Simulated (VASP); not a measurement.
## Dielectric calculation of TiO2 (part 1 of 2)

TiO2 (P3₁21, 9 atoms in the cell), computed with Kohn-Sham DFT of a periodic cell, PBE, VASP PAW PBE potentials, recommended, no spin polarisation (VASP 6.6.1).

The structure derives from a Materials Project entry. It belongs to a series of runs on one base structure; here: grid = ENCUT=460 k=3x3x3 EDIFF=1e-08 PREC=Accurate LREAL=False SIGMA=0.01.

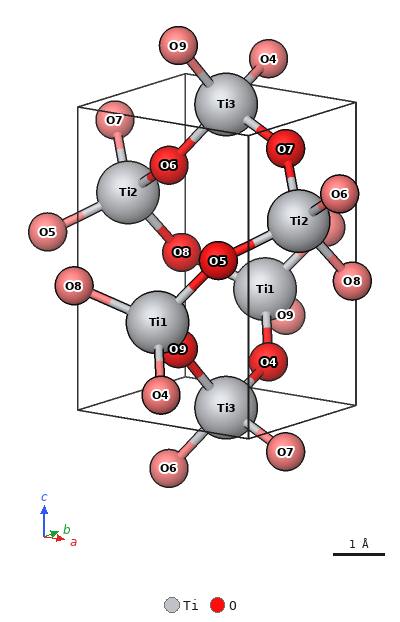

Fig. 1: The structure as given in the input (ball-and-stick view of the cell of the calculation, seen slightly off an axis; neighbours outside the cell are drawn fainter; atoms are numbered from 1 in the order of the input). Near neighbours in the crystal (not all of them lie inside the picture): Ti has 4 O at 1.81 to 1.82 Å; O has 2 Ti at 1.81 to 1.82 Å.

**Summary**

```tsv
quantity	value
outcome	converged
space group (tolerance 0.01 Å)	P3₁21 (152)
electrons treated	72
Fermi energy of the self-consistent step	−0.879 eV
gap on the k-point mesh	3.66 eV
ε∞ (xx, yy, zz)	3.75, 3.75, 3.87
hardware	1 thread of Intel Xeon (Sapphire Rapids), 64 GiB of memory available, shared host
wall time	13 min
peak memory	0.41 GiB
```

**Remarks**

Settings chosen away from the usual ones: grid = ENCUT=460 k=3x3x3 EDIFF=1e-08 PREC=Accurate LREAL=False SIGMA=0.01. The settings depart from the standard set-up of this series, which can bear on the numbers.

**INCAR**
```
  PREC = Accurate
  ENCUT = 460
  EDIFF = 1E-8
  ISMEAR = 0
  SIGMA = 0.01
  LREAL = F
  LASPH = T
  NELM = 100
  ALGO = Normal
  ISIF = 2
  LWAVE = F
  LCHARG = F
  GGA = PE
  LEPSILON = T
```

**KPOINTS**
```
regular mesh
0
Gamma
  3 3 3
```

**POSCAR**
```
TiO2
1.0
    5.5822227355      0.0000000000      0.0000000000
   -2.7911113678      4.8343466985      0.0000000000
    0.0000000000      0.0000000000      6.0824678800
Ti O
3 6
Direct
    0.4669367500      0.0000000000      0.3333333333
    0.0000000000      0.4669367500      0.6666666667
    0.5330632500      0.5330632500      0.0000000000
    0.5810657200      0.8514331800      0.1206639333
    0.7296325400      0.1485668200      0.5460027333
    0.2703674600      0.4189342800      0.7873306000
    0.8514331800      0.5810657200      0.8793360667
    0.1485668200      0.7296325400      0.4539972667
    0.4189342800      0.2703674600      0.2126694000
```

Launch command:
```bash
cat potpaw_PBE.64/Ti_sv/POTCAR potpaw_PBE.64/O/POTCAR > POTCAR
mpirun -np 1 vasp_std > vasp.out
```

**OSZICAR**
```
N       E                     dE             d eps       ncg     rms          rms(c)
DAV:   1     0.100652390253E+04    0.10065E+04   -0.34921E+04   610   0.164E+03
DAV:   2     0.538958630368E+02   -0.95263E+03   -0.93201E+03   771   0.513E+02
DAV:   3    -0.921758478601E+02   -0.14607E+03   -0.14552E+03   785   0.205E+02
DAV:   4    -0.104188068785E+03   -0.12012E+02   -0.12001E+02  1012   0.559E+01
DAV:   5    -0.104867183933E+03   -0.67912E+00   -0.67900E+00   884   0.984E+00    0.432E+01
DAV:   6    -0.812959099689E+02    0.23571E+02   -0.21162E+02   957   0.106E+02    0.181E+01
DAV:   7    -0.805344845057E+02    0.76143E+00   -0.42699E+01   889   0.394E+01    0.115E+01
DAV:   8    -0.805323215851E+02    0.21629E-02   -0.58489E+00   792   0.186E+01    0.389E+00
DAV:   9    -0.803896705025E+02    0.14265E+00   -0.13881E+00   884   0.847E+00    0.116E+00
DAV:  10    -0.804068203168E+02   -0.17150E-01   -0.11190E-01   702   0.244E+00    0.395E-01
[... 242 further cycles ...]
RMM:  16    -0.138453313572E+01   -0.85493E-05   -0.67576E-05  1724   0.241E-03    0.468E-04
RMM:  17    -0.138453223468E+01    0.90104E-06   -0.11841E-05  1689   0.162E-03    0.321E-04
RMM:  18    -0.138453605182E+01   -0.38171E-05   -0.18220E-05  1595   0.130E-03    0.271E-04
RMM:  19    -0.138453127535E+01    0.47765E-05    0.12382E-05  1699   0.103E-03    0.161E-04
RMM:  20    -0.138452909073E+01    0.21846E-05   -0.20896E-05  1653   0.911E-04    0.323E-05
RMM:  21    -0.138452765559E+01    0.14351E-05    0.19558E-06  1699   0.815E-04    0.438E-05
RMM:  22    -0.138452815695E+01   -0.50136E-06   -0.28867E-06  1639   0.784E-04    0.117E-05
RMM:  23    -0.138452827873E+01   -0.12178E-06   -0.89294E-07  1665   0.767E-04    0.107E-05
RMM:  24    -0.138452857893E+01   -0.30020E-06   -0.62023E-06  1612   0.759E-04    0.108E-05
RMM:  25    -0.138452842775E+01    0.15117E-06   -0.19614E-06  1628   0.753E-04    0.103E-05
```

**Parts of OUTCAR**
```
PREC = Accurate
   ENCUT = 460
   EDIFF = 1E-8
   ISMEAR = 0
   LREAL = F
   LASPH = T
   NELM = 100
   ISIF = 2
   GGA = PE
   LEPSILON = T

 Found      7 irreducible k-points:

 Following reciprocal coordinates:
            Coordinates               Weight
  0.000000  0.000000  0.000000      1.000000
  0.333333  0.000000  0.000000      6.000000
  0.333333  0.333333  0.000000      2.000000
  0.000000  0.000000  0.333333      2.000000
  0.333333  0.000000  0.333333      6.000000
  0.000000  0.333333  0.333333      6.000000
   k-points           NKPTS =      7   k-points in BZ     NKDIM =      7   number of bands    NBANDS=     43
   number of dos      NEDOS =    301   number of ions     NIONS =      9
   total plane-waves  NPLWV =  76800
   dimension x,y,z NGX =    40 NGY =   40 NGZ =   48
   dimension x,y,z NGXF=    80 NGYF=   80 NGZF=   96
   ions per type =               3   6
   NGX,Y,Z   is equivalent  to a cutoff of  11.91, 11.91, 13.12 a.u.
   NGXF,Y,Z  is equivalent  to a cutoff of  23.83, 23.83, 26.24 a.u.
 SYSTEM =  unknown system
   PREC   = accura    normal or accurate (medium, high low for compatibility)
   ISTART =      0    job   : 0-new  1-cont  2-samecut
   ICHARG =      2    charge: 1-file 2-atom 10-const
   ISPIN  =      1    spin polarized calculation?
   LNONCOLLINEAR =      F non collinear calculations
   LSORBIT =      F    spin-orbit coupling
   LASPH  =      T    aspherical Exc in radial PAW
   ENCUT  =  460.0 eV  33.81 Ry    5.81 a.u.   9.76  9.76 10.64*2*pi/ulx,y,z
   NELM   =    100;   NELMIN=  2; NELMDL= -5     # of ELM steps
   EDIFF  = 0.1E-07   stopping-criterion for ELM
   LREAL  =      F    real-space projection
   EDIFFG = 0.1E-06   stopping-criterion for IOM
   NSW    =      0    number of steps for IOM
   IBRION =     -1    ionic relax: 0-MD 1-quasi-New 2-CG
   NFREE  =      0    steps in history (QN), initial steepest desc. (CG)
   ISIF   =      2    stress and relaxation
   ISYM   =      2    0-nonsym 1-usesym 2-fastsym
   POTIM  = 0.5000    time-step for ionic-motion
   TEBEG  =    0.0;   TEEND  =   0.0 temperature during run
   PSTRESS=    0.0 pullay stress
   NELECT =      72.0000    total number of electrons
   NUPDOWN=      -1.0000    fix difference up-down
   EMIN   =  10.00;   EMAX   =-10.00  energy-range for DOS
   EFERMI =   0.00;   METHOD = LEGACY
   ISMEAR =     0;   SIGMA  =   0.01  broadening in eV -4-tet -1-fermi 0-gaus
   EFERMI_NEDOS =   21; number of points for ismear=-14 and -15
   IALGO  =     38    algorithm
   IMIX   =      4    mixing-type and parameters
     AMIX     =   0.40;   BMIX     =  1.00
     AMIX_MAG =   1.60;   BMIX_MAG =  1.00
  volume/ion in A,a.u.               =      18.24       123.08
  Fermi-wavevector in a.u.,A,eV,Ry     =   1.243877  2.350587 21.051339  1.547230
  Thomas-Fermi vector in A             =   2.378168
   LORBIT       =      0    0 simple, 1 ext, 2 COOP (PROOUT), +10 PAW based schemes
   GGA     = PE    functional components
   LHFCALC =     F    Hartree Fock is set to
   AEXX    =    0.0000 exact exchange contribution
   IVDW    =     0    specifies the selected vdW correction
   LEPSILON=     T    determine dielectric tensor
   LRPA    =     F    only Hartree local field effects (RPA)
 non-spin polarized calculation
 Gauss-broadening in eV      SIGMA  =   0.01
  energy-cutoff  :      460.00
  volume of cell :      164.14
 maximum number of plane-waves:      3701
 NGX is ok and might be reduce to    40
   NGX = 19   NGY = 19   NGZ = 21

--------------------------------------- Ionic step        1  -------------------------------------------

 number of electron      71.9999999 magnetization

 E-fermi :  -0.8793     XC(G=0):  -8.0201     alpha+bet : -7.8714

 val. band max:       -1.0698108187   @ k =   0.3333   0.0000   0.3333
 cond. band min:       2.5872621327   @ k =   0.0000   0.0000   0.0000
 fundamental gap:      3.6570729515
 Fermi energy:        -0.8793070874

 k-point     1 :       0.0000    0.0000    0.0000
  band No.  band energies     occupation
      1     -56.3208      2.00000
      2     -56.3084      2.00000
      3     -56.3084      2.00000
      4     -32.7642      2.00000
      5     -32.7358      2.00000
      6     -32.7358      2.00000
      7     -32.7112      2.00000
      8     -32.7112      2.00000
      9     -32.6123      2.00000
     10     -32.6042      2.00000
     11     -32.5956      2.00000
     12     -32.5956      2.00000
     13     -17.0584      2.00000
     14     -16.5225      2.00000
     15     -16.5225      2.00000
     16     -16.3880      2.00000
     17     -16.3880      2.00000
     18     -16.3533      2.00000
     19      -3.8677      2.00000
     20      -3.8677      2.00000
     21      -3.7975      2.00000
     22      -3.6861      2.00000
     23      -3.6861      2.00000
     24      -3.5091      2.00000
     25      -3.4270      2.00000
     26      -3.2952      2.00000
     27      -3.2952      2.00000
     28      -2.2791      2.00000
     29      -2.2791      2.00000
     30      -2.1050      2.00000
     31      -1.8974      2.00000
     32      -1.8406      2.00000
     33      -1.8406      2.00000
     34      -1.3274      2.00000
     35      -1.3181      2.00000
     36      -1.3181      2.00000
     37       2.5873      0.00000
     38       3.1574      0.00000
     39       3.1574      0.00000
     40       3.5754      0.00000
     41       3.5754      0.00000
     42       3.7275      0.00000
     43       4.2587      0.00000

 k-point     2 :       0.3333    0.0000    0.0000
  band No.  band energies     occupation
      1     -56.3182      2.00000
      2     -56.3110      2.00000
      3     -56.3084      2.00000
      4     -32.7600      2.00000
      5     -32.7473      2.00000
      6     -32.7436      2.00000
      7     -32.7073      2.00000
      8     -32.6881      2.00000
      9     -32.6191      2.00000
     10     -32.6088      2.00000
     11     -32.6060      2.00000
     12     -32.5867      2.00000
     13     -16.9362      2.00000
     14     -16.6349      2.00000
     15     -16.5324      2.00000
     16     -16.3845      2.00000
     17     -16.3800      2.00000
     18     -16.3616      2.00000
     19      -3.8862      2.00000
     20      -3.8291      2.00000
     21      -3.7720      2.00000
     22      -3.7185      2.00000
     23      -3.6601      2.00000
     24      -3.5878      2.00000
     25      -3.2816      2.00000
     26      -3.2002      2.00000
     27      -3.1031      2.00000
     28      -2.7379      2.00000
     29      -2.3451      2.00000
     30      -2.2824      2.00000
     31      -2.0155      2.00000
     32      -1.8175      2.00000
     33      -1.7478      2.00000
     34      -1.6834      2.00000
     35      -1.2813      2.00000
     36      -1.1121      2.00000
     37       2.8012      0.00000
     38       2.9131      0.00000
     39       3.1370      0.00000
     40       3.5733      0.00000
     41       3.9402      0.00000
     42       4.2829      0.00000
     43       4.4981      0.00000

 k-point     3 :       0.3333    0.3333    0.0000
  band No.  band energies     occupation
      1     -56.3145      2.00000
      2     -56.3145      2.00000
      3     -56.3083      2.00000
      4     -32.7573      2.00000
      5     -32.7504      2.00000
      6     -32.7504      2.00000
      7     -32.7036      2.00000
      8     -32.6557      2.00000
      9     -32.6557      2.00000
     10     -32.6062      2.00000
     11     -32.6062      2.00000
     12     -32.5817      2.00000
     13     -16.7755      2.00000
     14     -16.7755      2.00000
     15     -16.5584      2.00000
     16     -16.3741      2.00000
     17     -16.3741      2.00000
     18     -16.3678      2.00000
     19      -3.8109      2.00000
     20      -3.8109      2.00000
     21      -3.8017      2.00000
     22      -3.7611      2.00000
     23      -3.6679      2.00000
     24      -3.6679      2.00000
     25      -3.2935      2.00000
     26      -2.9618      2.00000
     27      -2.9618      2.00000
     28      -2.5916      2.00000
     29      -2.5916      2.00000
     30      -2.5339      2.00000
     31      -2.0505      2.00000
     32      -2.0505      2.00000
     33      -1.9155      2.00000
     34      -1.3569      2.00000
     35      -1.3569      2.00000
     36      -1.0787      2.00000
     37       2.6622      0.00000
     38       3.1693      0.00000
     39       3.1693      0.00000
     40       3.9386      0.00000
     41       3.9386      0.00000
     42       4.1045      0.00000
     43       4.4959      0.00000
```
